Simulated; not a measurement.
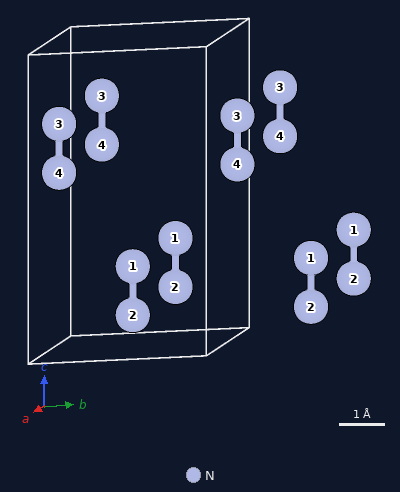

The structure as given in the input (ball-and-stick view of the cell of the calculation, repeated 2 × 2 × 1, seen slightly off an axis; atoms are numbered from 1 in the order of the input). Near neighbours in the crystal (not all of them lie inside the picture): N has 1 N at 1.11 Å.

# Field-gradient calculation of N

N (P6₃/mmc, 4 atoms in the cell), computed with DFT, PBE, plane-wave PAW, default files, scalar-relativistic, frozen cores, no spin polarisation.

The structure derives from a Materials Project entry. Figures and captions count atoms from 1; the log counts them from 0 in places.

Output:
```
Engine: dft, x86_64-unknown-linux-gnu
Pseudopotentials: kind: paw
Pseudopotential: N, paw, valence charge 5, recommended cutoff 420 eV (normal), N.paw
Functional definition: PBE
  parameter kappa = 0.804
  parameter beta = 0.06672455060314922
  exchange = pbe_x(kappa = kappa, mu = beta*pi^2/3)
  correlation = pbe_c(beta = beta)
Crystal: 4 atoms, lattice volume = 105.365 Å³
Basis set: ecut = 420 eV, 2045 PW (Γ), exchange–correlation on 60×60×96 points (8 copies of the dense FFT grid, shifted against one another)
Bands: 14, of which v1, the nominal top of the filled ones, is band 10 counted from 1 (9 counted from 0)
Symmetry: 24 space group operations
Space group: P63/mmc (ITA 194), of the structure as read, at distance tolerance 4.7e-5 Å
k-points: 30 of 256
Non-local potential: N, projectors of the file, l = 0: 2, l = 1: 2, l = 2: 1
PAW form: soft (Blöchl's): semilocal exchange-correlation on the pseudo side does not see the compensation charge
PAW one-centre angular grid: N, 110 points (default); XC on 64 Gauss nodes
Initial density: superposition of atomic densities (neutral atoms: chi_scale 0, normalization atom), corrected by the library's trained network
Initial wavefunctions: pseudopotential atomic-orbital guess
Functional: x = pbe(κ = 0.804, μ = 0.2195149727645171), c = pbe(β = 0.06672455060314922)
SCF iter   1: F=—  HF=-1536.058819 eV  |F-HF|=—  |Δ(HF+E_count)|=         —  Δρ=4.55e-3  dr2=2.18e-2  ethr=1.77e-3  ⟨swp⟩=4.6  Hψ=2240  notcnv=0
preconditioner: auto → Resta (q_TF=auto, 2.068 Å⁻¹)  ε∞=2.6  [insulator: Δε(μ)=7.053 eV  Ē_g=12.980 eV  σ=0.050 eV  W_gap=1.00  n_scr=22 (ndim 8)  ℏωp=16.2 eV  f_vac=0.374  D(μ)=0.00/eV (n_scr^D=0)  ε∞_Penn≈2.6  vacuum switching on, ρ_ref=1.2e-2 e/Å³]
SCF iter   2: F=—  HF=-1536.068638 eV  |F-HF|=—  |Δ(HF+E_count)|=   9.82e-3  Δρ=1.88e-3  dr2=3.59e-3  ethr=1.09e-4  ⟨swp⟩=2.9  Hψ=1018  notcnv=0
SCF iter   3: F=—  HF=-1536.070349 eV  |F-HF|=—  |Δ(HF+E_count)|=   1.71e-3  Δρ=5.10e-4  dr2=1.95e-4  ethr=1.79e-5  ⟨swp⟩=2.0  Hψ=712  notcnv=0
SCF iter   4: F=—  HF=-1536.070357 eV  |F-HF|=—  |Δ(HF+E_count)|=   7.03e-6  Δρ=4.28e-5  dr2=8.63e-7  ethr=9.75e-7  ⟨swp⟩=2.6  Hψ=677  notcnv=0
SCF iter   5: F=—  HF=-1536.070219 eV  |F-HF|=—  |Δ(HF+E_count)|=   1.38e-4  Δρ=8.76e-6  dr2=2.34e-8  ethr=5.00e-10  ⟨swp⟩=3.1  Hψ=1828  notcnv=0
SCF iter   6: F=-1536.070219 eV  HF=-1536.070219 eV  |F-HF|=8.07e-11  |Δ(HF+E_count)|=   2.15e-8  Δρ=6.42e-7  dr2=2.96e-10  ethr=1.17e-10  ⟨swp⟩=2.0  Hψ=1413  notcnv=0
SCF 1 converged in 6 iterations: F = -1536.070219 eV  dr2 = 2.96e-10
  greatest PAW one-centre occupation: 0.856 electrons in one spin orbital (limit 2), on the N atom at site 3 (counted from 0), in its partial waves of l = 0
```

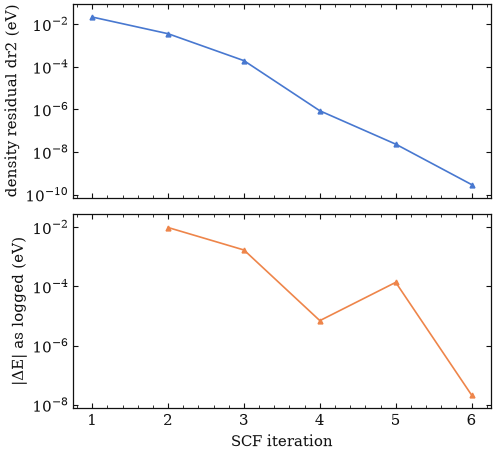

Convergence of the self-consistent field: density residual dr2 and size of the energy change against the SCF iteration. The residual falls at every step.

```
SCF converged after 6 iterations
Free energy (F): -1536.070219 eV
Harris-Foulkes:  -1536.070219 eV  (|F-HF|=8.07e-11)
Internal energy: -1536.070219 eV  (E = F + TS)
E sigma→0 (E₀):  -1536.070219 eV
Fermi energy:    -2.439421 eV
--- Per-component energies (eV) ---
  E_band       = -223.649759
  E_kinetic    = 500.703991
  E_local      = -1582.669779  (includes V_loc(G=0)·N_el)
  E_nonlocal   = 191.725696
  E_hartree    = 517.316664
  E_xc         = -230.225549
  E_vxc        = -291.182075  (∫ρ·V_xc dr)
  E_paw        = -509.145178  (= ΣΔE_a)
  E_vpaw       = -76.860816  (= ΣTr[D̂ρ^β])
  E_aug_tail   = 0.000319  (compensation charges beyond the density's cutoff)
  E_ewald      = -423.776383
  E_smearing   = -0.000000  (= −TS)
  E_closure    = -0.000000  (closes the sum)
  Σ components = -1536.070219   (vs F -1536.070219, Δ=0.00e0)
--- Forces (eV/Å), atoms counted from 1 ---
  atom   1  N      0.00000000     0.00000000    -0.53797773
  atom   2  N     -0.00000000     0.00000000     0.53797773
  atom   3  N      0.00000000    -0.00000000    -0.53797773
  atom   4  N     -0.00000000    -0.00000000     0.53797773
  max |Σ_I F_I| component: 2.20e-18 eV/Å
--- Stress (GPa, compression-positive) ---
        0.235232       0.000000      -0.000000
        0.000000       0.235232       0.000000
       -0.000000       0.000000      -1.445688
  P = ⅓ Tr σ = -0.3251 GPa (-3.251 kbar)
--- PAW observables at the nuclei: V_zz in 10²¹ V/m², potentials from the cell's mean, atoms counted from 1 ---
  atom   1  N  V_zz =   -10.872731   η = 0.0000   by run symmetry: allowed   C_q = -5.3737 MHz
            electrostatic potential = -502.865692 V   contact ρ = none
  atom   2  N  V_zz =   -10.872731   η = 0.0000   by run symmetry: allowed   C_q = -5.3737 MHz
            electrostatic potential = -502.865692 V   contact ρ = none
  atom   3  N  V_zz =   -10.872731   η = 0.0000   by run symmetry: allowed   C_q = -5.3737 MHz
            electrostatic potential = -502.865692 V   contact ρ = none
  atom   4  N  V_zz =   -10.872731   η = 0.0000   by run symmetry: allowed   C_q = -5.3737 MHz
            electrostatic potential = -502.865692 V   contact ρ = none
--- Band table (eV; the first three rows and the last of 30) ---
  k-point 0: bands = ["-24.3043", "-24.2787", "-10.1350", "-9.4056", "-7.6610", "-7.6610", "-7.5619", "-7.5619", "-7.0604", "-5.9742", "1.8107", "1.8107", "2.2776", "2.2776"]
  k-point 1: bands = ["-24.3006", "-24.2824", "-10.0512", "-9.5464", "-7.6464", "-7.6464", "-7.5767", "-7.5767", "-6.8684", "-6.1112", "1.8750", "1.8750", "2.2046", "2.2046"]
  k-point 2: bands = ["-24.2916", "-24.2916", "-9.8251", "-9.8251", "-7.6120", "-7.6120", "-7.6120", "-7.6120", "-6.4652", "-6.4652", "2.0353", "2.0353", "2.0353", "2.0353"]
  k-point 29: bands = ["-24.2759", "-24.2759", "-9.7278", "-9.7278", "-7.8242", "-7.8242", "-7.7520", "-7.7520", "-6.3892", "-6.3892", "1.6066", "1.6066", "1.7875", "1.7875"]
--- Löwdin populations: 4 sites ---
  site symbol       q [e]
     0      N      4.9094
     1      N      4.9094
     2      N      4.9094
     3      N      4.9094
  spilling = 0.018112 (of n_electrons = 20.000000)
```

File populations.tsv:
```
# site	symbol	l	j	q
# orbitals = lowdin
# n_electrons = 20.000000
# spilling = 0.018112
0	N	0_2S	-	1.582596
0	N	1_2P	-	3.326843
1	N	0_2S	-	1.582596
1	N	1_2P	-	3.326843
2	N	0_2S	-	1.582596
2	N	1_2P	-	3.326843
3	N	0_2S	-	1.582596
3	N	1_2P	-	3.326843
```

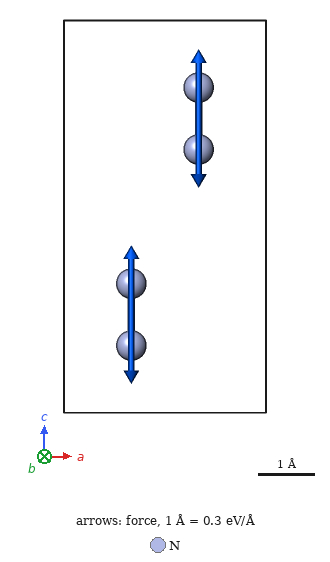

Forces on the atoms as blue arrows (ball-and-stick view of the cell of the calculation, along the b axis; atoms are numbered from 1 in the order of the input). The largest act on all 4 N atoms (0.54 eV/Å). The geometry is not a stationary point of this energy.

The run was set up as follows.

The input:
```yaml
crystal:
  lattice:
    - [4.1672328106, 0.0, 0.0]
    - [-2.0836164053, 3.6089294775, 0.0]
    - [0.0, 0.0, 7.00600351]
  atoms:
    - { symbol: "N", position: [0.3333333333, 0.6666666667, 0.32893004] }
    - { symbol: "N", position: [0.3333333333, 0.6666666667, 0.17106996] }
    - { symbol: "N", position: [0.6666666667, 0.3333333333, 0.82893004] }
    - { symbol: "N", position: [0.6666666667, 0.3333333333, 0.67106996] }
kpoints:
  mp_grid: { grid: [8, 8, 4] }
scf:
  occupations: { method: fermi_dirac, width: 0.05 }
hamiltonian:
  xc: pbe
  pseudopotentials: { kind: paw, frozen_core: stored }
output:
  forces: true
  stress: true
  populations: true
  efg: { quadrupole_moments_barn: { "N": 0.02044 } }
```

Command:
```bash
dft run input.yaml --threads 1 --pin off --max-ram 3072MiB --backend cpu --events-out ev --progress --plain --runs-dir out
```

Results in brief:

- outcome: converged
- space group (tolerance 0.01 Å): P6₃/mmc (194)
- electrons treated: 20
- free energy: −1536.0702 eV
- Fermi energy: −2.439 eV
- gap on the k-point mesh: 7.07 eV
- pressure: −0.33 GPa
- field gradient V_zz (10²¹ V/m²): N −10.87, N −10.87, N −10.87, N −10.87
- largest force (length of the vector), held atoms and coordinates included: 0.538 eV/Å
- hardware: 1 thread of AMD EPYC (Zen 4), 64 GiB of memory available, shared host
- wall time: 1.5 s
- peak memory: 0.39 GiB
